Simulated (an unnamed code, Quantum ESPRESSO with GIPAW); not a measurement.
**RbH2N: relaxing the structure ahead of an NMR calculation**

Shieldings are sensitive to bond lengths. How much do they change when the atoms of RbH2N are relaxed?

The geometry is computed with the unnamed code; DFT, PBE, plane-wave PAW, default files, scalar-relativistic, relaxation.

## 1. Starting point

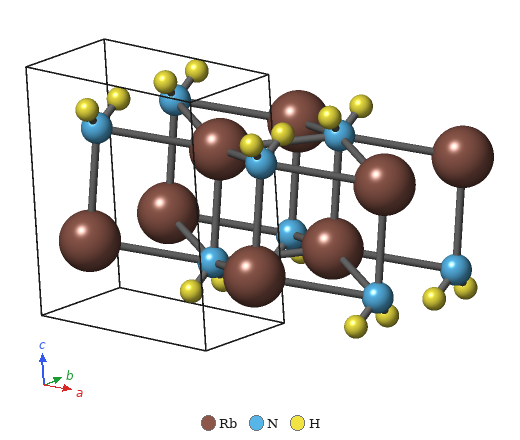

Start, viewed from a free direction; rubidium brown, nitrogen blue, hydrogen yellow. 2×2×1 cells are drawn.

The unnamed code does the relaxation; the shieldings come from Quantum ESPRESSO with GIPAW.

## 2. A first single point

This run solves the electrons self-consistently at fixed geometry.

input.yaml reads:

```yaml
crystal:
  lattice:
    - [4.8411482155, 0.0, 0.0]
    - [0.0, 3.94726191, 0.0]
    - [-0.994317566, 0.0, 6.3345926753]
  atoms:
    - { symbol: Rb, position: [0.79600633, 0.75, 0.69858576] }
    - { symbol: Rb, position: [0.20399367, 0.25, 0.30141424] }
    - { symbol: "N", position: [0.71032891, 0.75, 0.23190047] }
    - { symbol: "N", position: [0.28967109, 0.25, 0.76809953] }
    - { symbol: H, position: [0.33636615, 0.04971218, 0.86950229] }
    - { symbol: H, position: [0.66363385, 0.54971218, 0.13049771] }
    - { symbol: H, position: [0.66363385, 0.95028782, 0.13049771] }
    - { symbol: H, position: [0.33636615, 0.45028782, 0.86950229] }
kpoints:
  mp_grid: { grid: [4, 5, 3] }
scf:
  occupations: { method: fermi_dirac, width: 0.02 }
hamiltonian:
  xc: pbe
output:
  forces: true
  stress: true
  efg:
    quadrupole_moments_barn: { Rb: 0.1335, "N": 0.02044, H: 0.00285783 }
  write_density: true
  write_potential: true
  elf: true
  volumetric_format: npy
```

On the command line:

```sh
dft run input.yaml --threads 4 --pin off --max-ram 8192MiB --backend cpu --events-out ev --progress --plain --runs-dir out
```

Numbers of over 12 decimals in the logs are rounded to 6 here.

Output:

```text
Rb: output.efg is read without spin–orbit coupling, which moves field gradients at and beside such atoms by some per cent and up to a factor of two; PAW files take it under magnetization.noncollinear and magnetization.spin_orbit
Engine: dft, aarch64-unknown-linux-gnu
Pseudopotentials: kind: paw
Pseudopotential: Rb, paw, valence charge 9, recommended cutoff 420 eV (normal), Rb.paw
Pseudopotential: N, paw, valence charge 5, recommended cutoff 420 eV (normal), N.paw
Pseudopotential: H, paw, valence charge 1, recommended cutoff 420 eV (normal), H.paw
Functional definition: PBE
  parameter kappa = 0.804
  parameter beta = 0.066725
  exchange = pbe_x(kappa = kappa, mu = beta*pi^2/3)
  correlation = pbe_c(beta = beta)
Crystal: 8 atoms, lattice volume = 121.050 Å³
Basis set: ecut = 420 eV, 2373 PW (Γ), exchange–correlation on 72×54×90 points (8 copies of the dense FFT grid, shifted against one another)
Bands: 24, of which v1, the nominal top of the filled ones, is band 16 counted from 1 (15 counted from 0)
Symmetry: 4 space group operations
Space group: P21/m (ITA 11), of the structure as read, at distance tolerance 4.9e-5 Å
k-points: 21 of 60
Non-local potential: Rb, projectors of the file, l = 0: 3, l = 1: 2, l = 2: 2
Non-local potential: N, projectors of the file, l = 0: 2, l = 1: 2, l = 2: 1
Non-local potential: H, projectors of the file, l = 0: 2, l = 1: 1
PAW form: soft (Blöchl's): semilocal exchange-correlation on the pseudo side does not see the compensation charge
PAW one-centre angular grid: Rb, 110 points (default); XC on 64 Gauss nodes
PAW one-centre angular grid: N, 110 points (default); XC on 64 Gauss nodes
PAW one-centre angular grid: H, 110 points (default); XC on 64 Gauss nodes
Initial density: superposition of atomic densities (neutral atoms: chi_scale 0, normalization atom), corrected by the library's trained network
Initial wavefunctions: pseudopotential atomic-orbital guess
Functional: x = pbe(κ = 0.804, μ = 0.219515), c = pbe(β = 0.066725)
SCF iter   1: F=—  HF=-7368.752830 eV  |F-HF|=—  |Δ(HF+E_count)|=         —  Δρ=1.16e-3  dr2=1.44e-3  ethr=1.77e-3  ⟨swp⟩=7.2  Hψ=3015  notcnv=0  defer=2
preconditioner: auto → Resta (q_TF=auto, 2.186 Å⁻¹)  ε∞=2.7  [insulator: Δε(μ)=2.112 eV  Ē_g=13.794 eV  σ=0.020 eV  W_gap=1.00  n_scr=20 (ndim 8)  ℏωp=17.9 eV  f_vac=0.048  D(μ)=0.00/eV (n_scr^D=0)  ε∞_Penn≈2.7]
SCF iter   2: F=—  HF=-7368.753473 eV  |F-HF|=—  |Δ(HF+E_count)|=   6.43e-4  Δρ=5.91e-4  dr2=3.66e-4  ethr=4.50e-6  ⟨swp⟩=3.7  Hψ=1236  notcnv=0  defer=72
SCF iter   3: F=—  HF=-7368.753977 eV  |F-HF|=—  |Δ(HF+E_count)|=   5.04e-4  Δρ=2.95e-4  dr2=1.18e-4  ethr=1.14e-6  ⟨swp⟩=2.8  Hψ=758  notcnv=0  defer=72
SCF iter   4: F=—  HF=-7368.754130 eV  |F-HF|=—  |Δ(HF+E_count)|=   1.53e-4  Δρ=6.63e-5  dr2=8.22e-6  ethr=3.68e-7  ⟨swp⟩=2.0  Hψ=756  notcnv=0  defer=72
SCF iter   5: F=—  HF=-7368.754093 eV  |F-HF|=—  |Δ(HF+E_count)|=   3.72e-5  Δρ=2.34e-5  dr2=1.04e-6  ethr=2.57e-8  ⟨swp⟩=2.0  Hψ=686  notcnv=0  defer=72
SCF iter   6: F=-7368.754095 eV  HF=-7368.754095 eV  |F-HF|=6.21e-8  |Δ(HF+E_count)|=   1.45e-6  Δρ=4.94e-6  dr2=3.66e-8  ethr=3.13e-10  ⟨swp⟩=14.2  Hψ=4413  notcnv=0
SCF 1 converged in 6 iterations: F = -7368.754095 eV  dr2 = 3.66e-8
[...]
SCF converged after 6 iterations
Free energy (F): -7368.754095 eV
Harris-Foulkes:  -7368.754095 eV  (|F-HF|=6.21e-8)
Internal energy: -7368.754095 eV  (E = F + TS)
E sigma→0 (E₀):  -7368.754095 eV
Fermi energy:    4.401967 eV
--- Per-component energies (eV) ---
  E_band       = -212.143589
  E_kinetic    = 705.275327
  E_local      = -1684.520689  (includes V_loc(G=0)·N_el)
  E_nonlocal   = 444.744947
  E_hartree    = 456.377294
  E_xc         = -419.401725
  E_vxc        = -475.491794  (∫ρ·V_xc dr)
  E_paw        = -5492.778152  (= ΣΔE_a)
  E_vpaw       = -114.900393  (= ΣTr[D̂ρ^β])
  E_aug_tail   = -0.005296  (compensation charges beyond the density's cutoff)
  E_ewald      = -1378.445801
  E_smearing   = -0.000000  (= −TS)
  E_closure    = 0.000000  (closes the sum)
  Σ components = -7368.754095   (vs F -7368.754095, Δ=0.00e0)
--- Forces (eV/Å), atoms counted from 1 ---
  atom   1  Rb     0.00731802     0.00000000    -0.03363911
  atom   2  Rb    -0.00731802     0.00000000     0.03363911
  atom   3  N      0.05493813     0.00000000     0.25980554
  atom   4  N     -0.05493813     0.00000000    -0.25980554
  atom   5  H      0.01310354    -0.14680066     0.10959955
  atom   6  H     -0.01310354    -0.14680066    -0.10959955
  atom   7  H     -0.01310354     0.14680066    -0.10959955
  atom   8  H      0.01310354     0.14680066     0.10959955
  max |Σ_I F_I| component: 2.78e-17 eV/Å
--- Stress (GPa, compression-positive) ---
        1.008587       0.000000       0.035228
        0.000000       1.640564       0.000000
        0.035228       0.000000       1.242224
  P = ⅓ Tr σ = 1.2971 GPa (12.971 kbar)
--- PAW observables at the nuclei: V_zz in 10²¹ V/m², potentials from the cell's mean, atoms counted from 1 ---
  atom   1  Rb V_zz =    -0.615502   η = 0.7142   by run symmetry: allowed   C_q = -1.9868 MHz
            electrostatic potential = -5303.164775 V   contact ρ = none
  atom   2  Rb V_zz =    -0.615502   η = 0.7142   by run symmetry: allowed   C_q = -1.9868 MHz
            electrostatic potential = -5303.164775 V   contact ρ = none
  atom   3  N  V_zz =    -7.251449   η = 0.7913   by run symmetry: allowed   C_q = -3.5839 MHz
            electrostatic potential = -511.472881 V   contact ρ = none
  atom   4  N  V_zz =    -7.251449   η = 0.7913   by run symmetry: allowed   C_q = -3.5839 MHz
            electrostatic potential = -511.472881 V   contact ρ = none
  atom   5  H  V_zz =    +3.778070   η = 0.1174   by run symmetry: allowed   C_q = +0.2611 MHz
            electrostatic potential = -38.376220 V   contact ρ = none
  atom   6  H  V_zz =    +3.778070   η = 0.1174   by run symmetry: allowed   C_q = +0.2611 MHz
            electrostatic potential = -38.376220 V   contact ρ = none
  atom   7  H  V_zz =    +3.778070   η = 0.1174   by run symmetry: allowed   C_q = +0.2611 MHz
            electrostatic potential = -38.376220 V   contact ρ = none
  atom   8  H  V_zz =    +3.778070   η = 0.1174   by run symmetry: allowed   C_q = +0.2611 MHz
            electrostatic potential = -38.376220 V   contact ρ = none
--- Band table (eV; the first three rows and the last of 21) ---
  k-point 0: bands = [... 12 lower, 0.7382, 1.3767, 3.2888, 3.3034, 5.4488, 7.2275, 8.7424, 9.2985, ... 4 higher]
  k-point 1: bands = [... 12 lower, 0.5438, 1.1468, 3.1945, 3.3386, 6.2325, 7.4767, 8.0333, 8.4477, ... 4 higher]
  k-point 2: bands = [... 12 lower, 0.8731, 1.4050, 3.1571, 3.1946, 6.1631, 7.9896, 8.9295, 8.9960, ... 4 higher]
  k-point 20: bands = [... 12 lower, 0.9658, 1.1749, 3.1141, 3.2235, 7.9635, 8.1085, 9.0097, 9.4271, ... 4 higher]
```

Wall time 1.7 s (4 threads of Arm Neoverse V1, shared host); peak memory 0.41 GiB; 5.5 s of CPU time.

Reading the cycles: dr2 is the Hartree energy of the density residual (eV), the measure of convergence; HF is the Harris–Foulkes estimate of the energy, which meets the free energy F at convergence.

| Item | Value |
| --- | --- |
| free energy | -7368.7541 eV |
| Fermi energy | 4.402 eV |
| gap by band count | 2.110 eV |
| electrons | 32 |
| symmetry operations | 4 |
| pressure | 1.297 GPa |
| gap on the k-mesh | 2.110 eV |

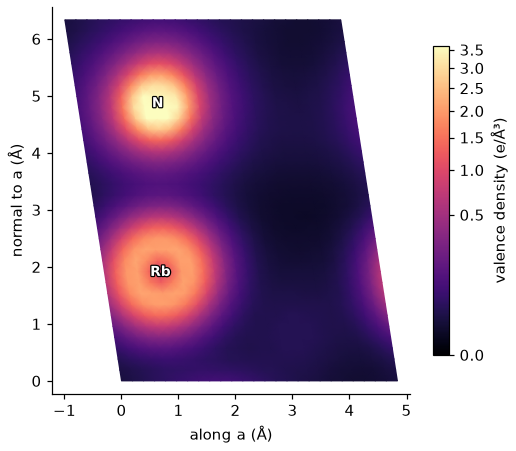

Valence density in the ac plane at fractional y = 0.250, with atoms of Rb and N within 0.2 Å of it. It is the smooth field of the valence electrons, not physical close to the nuclei. The colour scale is stretched toward low values.

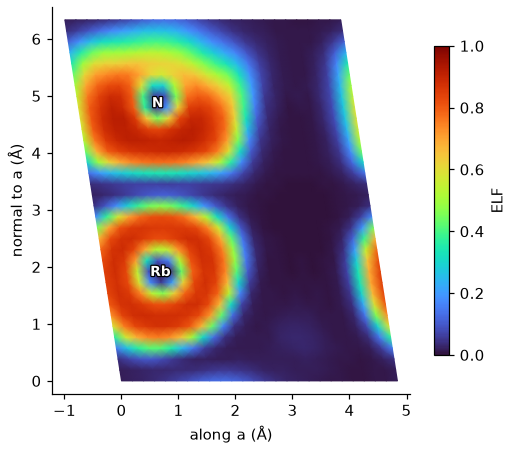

ELF in the ac plane at fractional y = 0.250, with atoms of Rb and N within 0.2 Å of it. It is the smooth field of the valence electrons, not physical close to the nuclei.

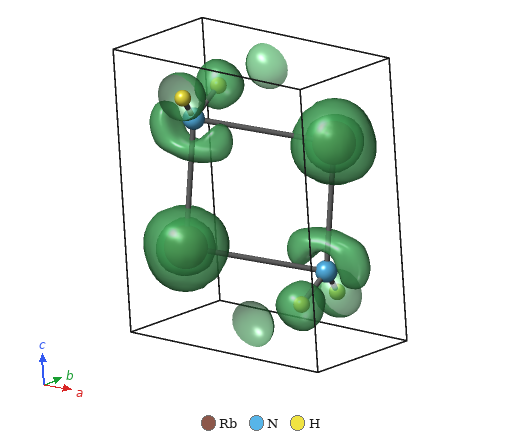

Surface of ELF = 0.85.

At this level the gap is 2.11 eV on the k-mesh of the self-consistent run, which can miss the band edges.

## 3. Relaxation

The atoms that the input leaves free are moved downhill until their forces fall under the threshold; the cell stays fixed.

Edit input.yaml of step 2 so:

```diff
@@ -17,10 +17,10 @@
 scf:
-  occupations: { method: fermi_dirac, width: 0.02 }
+  occupations: { method: fixed }
 hamiltonian:
   xc: pbe
+relax:
+  f_tol: 0.015
+  max_steps: 80
 output:
   forces: true
-  stress: true
-  efg:
-    quadrupole_moments_barn: { Rb: 0.1335, "N": 0.02044, H: 0.00285783 }
   write_density: true
```

Output:

```text
[...]
Crystal: 8 atoms, lattice volume = 121.050 Å³
Basis set: ecut = 420 eV, 2373 PW (Γ), exchange–correlation on 72×54×90 points (8 copies of the dense FFT grid, shifted against one another)
Bands: 24, of which v1, the nominal top of the filled ones, is band 16 counted from 1 (15 counted from 0)
Symmetry: 4 space group operations
[...]
k-points: 21 of 60
[...]
SCF iter   1: F=—  HF=-7368.752828 eV  |F-HF|=—  |Δ(HF+E_count)|=         —  Δρ=1.12e-3  dr2=1.29e-3  ethr=1.77e-3  ⟨swp⟩=5.0  Hψ=2242  notcnv=0  defer=123
[...]
SCF iter   6: F=-7368.754095 eV  HF=-7368.754095 eV  |F-HF|=8.86e-8  |Δ(HF+E_count)|=   1.27e-6  Δρ=5.60e-6  dr2=4.01e-8  ethr=2.70e-9  ⟨swp⟩=9.0  Hψ=3415  notcnv=0
SCF 1 converged in 6 iterations: F = -7368.754095 eV  dr2 = 4.01e-8
[...]
relax step   1: F+E_penalty+E_count = -7368.75409477 eV  Δ(F+E_penalty+E_count) = +0.000e0 eV  max|allowed force component| = 2.599e-1 eV/Å  Δτ_max = 0.0000 Å  (6 SCF iters, dr2 threshold 5.63e-6 eV, accepted)
[...]
relax step   2: F+E_penalty+E_count = -7368.75527463 eV  Δ(F+E_penalty+E_count) = -1.180e-3 eV  max|allowed force component| = 5.477e-2 eV/Å  Δτ_max = 0.0512 Å  (5 SCF iters, dr2 threshold 4.22e-6 eV, accepted)
[...]
relax step   3: F+E_penalty+E_count = -7368.75728010 eV  Δ(F+E_penalty+E_count) = -2.005e-3 eV  max|allowed force component| = 3.568e-2 eV/Å  Δτ_max = 0.0265 Å  (6 SCF iters, accepted)
[...]
relax step   4: F+E_penalty+E_count = -7368.75740412 eV  Δ(F+E_penalty+E_count) = -1.240e-4 eV  max|allowed force component| = 1.693e-2 eV/Å  Δτ_max = 0.0066 Å  (5 SCF iters, accepted)
[...]
relax step   5: F+E_penalty+E_count = -7368.75742360 eV  Δ(F+E_penalty+E_count) = -1.947e-5 eV  max|allowed force component| = 4.722e-3 eV/Å  Δτ_max = 0.0017 Å  (4 SCF iters, accepted)
NSCF: frozen V_eff on 21 k-points
the band table was solved once a step of the walk had ended and its energy, with any forces and stress, was formed, with the checks that follow a solve (3383 applications of the Hamiltonian). They found nothing against the state; the energy, forces and stress were not computed again (output.eigenvalues in the input reference)
SCF converged after 4 iterations
Free energy (F): -7368.757424 eV
[...]
Internal energy: -7368.757424 eV  (E = F + TS)
E sigma→0 (E₀):  -7368.757424 eV
Fermi energy:    3.348398 eV
[...]
--- Forces (eV/Å), atoms counted from 1 ---
  atom   1  Rb     0.00029628     0.00000000    -0.00019196
  atom   2  Rb    -0.00029628     0.00000000     0.00019196
  atom   3  N      0.00075964     0.00000000     0.00472164
  atom   4  N     -0.00075964     0.00000000    -0.00472164
  atom   5  H      0.00017471     0.00125067     0.00247564
  atom   6  H     -0.00017471     0.00125067    -0.00247564
  atom   7  H     -0.00017471    -0.00125067    -0.00247564
  atom   8  H      0.00017471    -0.00125067     0.00247564
  max |Σ_I F_I| component: 4.34e-19 eV/Å
--- Band table (eV; the first three rows and the last of 21) ---
  k-point 0: bands = [... 12 lower, 0.7500, 1.3519, 3.2956, 3.2979, 5.4314, 7.2036, 8.7296, 9.2902, ... 4 higher]
  k-point 1: bands = [... 12 lower, 0.5383, 1.1241, 3.1832, 3.3484, 6.2118, 7.4571, 8.0193, 8.4557, ... 4 higher]
  k-point 2: bands = [... 12 lower, 0.8816, 1.3829, 3.1614, 3.1902, 6.1458, 7.9721, 8.9147, 8.9919, ... 4 higher]
  k-point 20: bands = [... 12 lower, 0.9565, 1.1554, 3.1172, 3.2195, 7.9476, 8.1057, 9.0032, 9.4369, ... 4 higher]
--- Relaxed structure (5 steps of the walk, 5 accepted, 0 SCFs on fresh bases) ---
  F+E_penalty+E_count = -7368.75742360 eV   max|allowed force component| = 4.722e-3 eV/Å
  atoms:
    - { symbol: Rb, position: [0.793308, 0.75, 0.696697] }
    - { symbol: Rb, position: [0.206692, 0.25, 0.303303] }
    - { symbol: N, position: [0.714441, 0.75, 0.234172] }
    - { symbol: N, position: [0.285559, 0.25, 0.765828] }
    - { symbol: H, position: [0.331275, 0.048965, 0.868075] }
    - { symbol: H, position: [0.668725, 0.548965, 0.131925] }
    - { symbol: H, position: [0.668725, 0.951035, 0.131925] }
    - { symbol: H, position: [0.331275, 0.451035, 0.868075] }
```

Elapsed: 4.4 s, on 4 threads; peak memory 0.35 GiB.

The steps of the relaxation:

```csv
step,energy less that of the first step (eV),largest force component (eV/Å)
1,0.0000,0.2599
2,-0.0012,0.0548
3,-0.0032,0.0357
4,-0.0033,0.0169
5,-0.0033,0.0047
```

The run keeps the 4 symmetry operations that it works with, so distortions that break them were not tested.

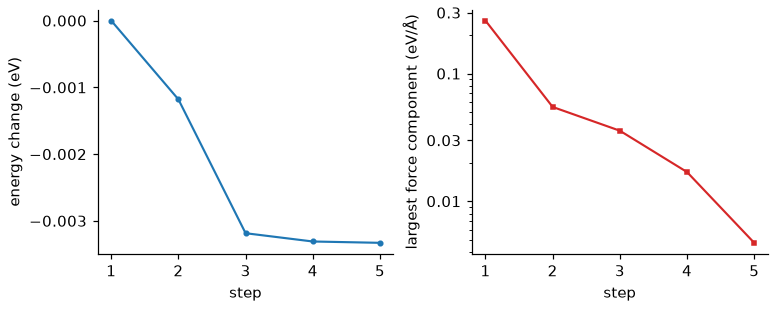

Energy and largest force along the relaxation.

The atoms that moved most (Å):

| atom | dx | dy | dz | length |
| --- | --- | --- | --- | --- |
| H7 | 0.023 | 0.003 | 0.009 | 0.025 |
| H6 | 0.023 | -0.003 | 0.009 | 0.025 |
| H5 | -0.023 | -0.003 | -0.009 | 0.025 |
| H8 | -0.023 | 0.003 | -0.009 | 0.025 |
| N4 | -0.018 | 0.000 | -0.014 | 0.023 |
| N3 | 0.018 | 0.000 | 0.014 | 0.023 |
| Rb1 | -0.011 | 0.000 | -0.012 | 0.016 |
| Rb2 | 0.011 | 0.000 | 0.012 | 0.016 |

Final coordinates:

```
Rb N H
1.0
     4.84115    0.00000    0.00000
     0.00000    3.94726    0.00000
    -0.99432    0.00000    6.33459
Rb N H
2 2 4
Direct
  0.79331 0.75000 0.69670
  0.20669 0.25000 0.30330
  0.71444 0.75000 0.23417
  0.28556 0.25000 0.76583
  0.33128 0.04896 0.86807
  0.66872 0.54896 0.13193
  0.66872 0.95104 0.13193
  0.33128 0.45104 0.86807
```

The relaxation ends 0.4 meV an atom lower, with a largest force component of 0.0047 eV/Å.

## 4. Shieldings on the relaxed structure

The current that a uniform magnetic field induces gives the shielding at each nucleus.

pw.x and gipaw.x (a patched development version of Quantum ESPRESSO), PBE, 55 Ry, mesh 4×5×3.

nmr.in reads:

```
&inputgipaw
  job = 'nmr'
  prefix = 'x'
  tmp_dir = './tmp/'
  restart_mode = 'from_scratch'
  verbosity = 'low'
  q_gipaw = 0.01
  spline_ps = .true.
  conv_threshold = 1.0d-14
  use_nmr_macroscopic_shape = .true.
  pawproj(1) = .true.
  pawproj(2) = .true.
  pawproj(3) = .true.
/
```

On the command line:

```sh
mpirun -np 4 gipaw.x -nk 2 -in nmr.in > nmr.out
```

Output:

```text
[a note of our patched build left out]

     Parallelizing q-star over 1 images

     IMPORTANT: XC functional enforced from input :
     Exchange-correlation= PBE
                           (   1   4   3   4   0   0   0)
     Any further DFT definition will be discarded
     Please, verify this is what you really want

     Check: negative core charge=   -0.000004
[...]
projs nearly linearly dependent: l=0  n1,n2= 1, 2  s=  0.99581283
[...]
projs nearly linearly dependent: l=0  n1,n2= 1, 2  s=  0.99968852
[...]
alpha_pv=     52.0166 eV

     spline_ps is .false., expect some extrapolation errors

     q-space interpolation up to    66.00 Rydberg

     GIPAW job: nmr
     NMR macroscopic correction: yes
             0.6667          0.0000          0.0000
             0.0000          0.6667          0.0000
             0.0000          0.0000          0.6667
[...]
Computing the magnetic susceptibility     isolve=0    ethr=  0.1000E-13
     Starting from scratch
[...]
Total NMR chemical shifts in ppm: ---------------------------------------
     (adopting the Simpson convention for anisotropy and asymmetry)-----------

     Atom  1  Rb  pos: (  0.650215  0.611517  0.911621)  Total sigma:        2987.74
[...]
Rb      1    anisotropy:     60.79    eta:    0.3129
[...]
Atom  2  Rb  pos: (  0.144397  0.203839  0.396868)  Total sigma:        2987.74
[...]
Atom  3  N   pos: (  0.666344  0.611517  0.306411)  Total sigma:         179.85
[...]
N       3    anisotropy:     23.35    eta:    0.5600
[...]
Atom  4  N   pos: (  0.128267  0.203839  1.002078)  Total sigma:         179.85
[...]
Atom  5  H   pos: (  0.152983  0.039924  1.135867)  Total sigma:          33.25
[...]
H       5    anisotropy:      8.33    eta:    0.4762
[...]
Atom  6  H   pos: (  0.641629  0.447602  0.172623)  Total sigma:          33.25
[...]
Atom  7  H   pos: (  0.641629  0.775433  0.172623)  Total sigma:          33.25
[...]
Atom  8  H   pos: (  0.152983  0.367754  1.135867)  Total sigma:          33.25
[...]
```

Before and after, with the shape term (7.6 ppm in this log) taken off:

```csv
site,atom no.,mean bond before (Å),after (Å),σ_iso before (ppm),after (ppm)
Rb,1,3.181,3.179,2984.6,2980.2
N,3,1.026,1.031,174.2,172.3
H,5,1.026,1.031,25.79,25.70
```

## 5. Outcome

- σ_iso of Rb: 2980 ppm
- σ_iso of N: 172.3 ppm
- σ_iso of H: 25.70 ppm

What this shows: The largest change of shielding is -4.5 ppm, on Rb. The largest move of an atom is 0.025 Å in the cell's frame. The scalar-relativistic files are used with non-relativistic response operators, which weighs most on the heavy atoms' own shieldings. Hydrogen's values are less sure: spans of ¹H carry errors of some ppm on PAW files, the bulk susceptibility matters on its narrow scale, and it is treated as a fixed classical nucleus at 0 K. This build of gipaw.x prints that it is not audited and that its numbers are no references by themselves. The session's other runs are not shown; 0 of its 12 runs failed.

[Banner, clock, file and message-heading lines were taken out of the pw.x and gipaw.x logs.]

[Logs are printed without paths, hosts, clocks, repeated set-up lines and the standing remarks that a program may print on its own settings, such as how far it seeks lower states.]

[Hosts, paths, dates, database ids (printed as entryN), source tags and the programs' standing remarks are cut or masked in the printed files.]

[This study's Quantum ESPRESSO runs used a patched development version (8.0dev).]
